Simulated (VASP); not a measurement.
# Neighbours in SrPd₂As₂, shell by shell

SrPd₂As₂ (space group I4/mmm, No. 139); a = 4.360 Å and c = 10.227 Å. The picture shows the structure after relaxing cell and atoms with PBEsol in VASP.

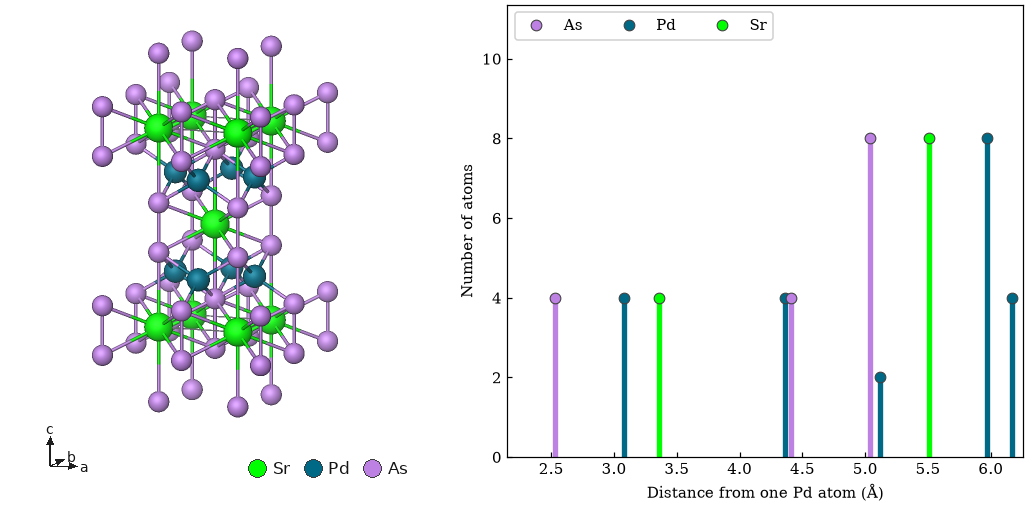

Counting outward from one Pd, the atoms come in shells: 4 As at 2.53 Å, 4 Pd at 3.08 Å, 4 Sr at 3.36 Å and 4 Pd at 4.36 Å. A pair distribution function has its peaks at these distances, each broadened by the atoms' motion. The nearest other Pd atoms lie 3.08 Å away, 1.22 times as far as the first shell.

| distance (Å) | element | atoms |
| --- | --- | --- |
| 2.529 | As | 4 |
| 3.083 | Pd | 4 |
| 3.360 | Sr | 4 |
| 4.360 | Pd | 4 |
| 4.407 | As | 4 |
| 5.040 | As | 8 |
| 5.113 | Pd | 2 |
| 5.504 | Sr | 8 |
| 5.971 | Pd | 8 |
| 6.166 | Pd | 4 |

The run (VASP, cell relaxation, PBEsol, SrAs2Pd2, 5 atoms, k-mesh 10×10×10, cutoff 450 eV) took 1.9 min on 8 MPI ranks of Intel Xeon 6975P-C (Granite Rapids), shared host.
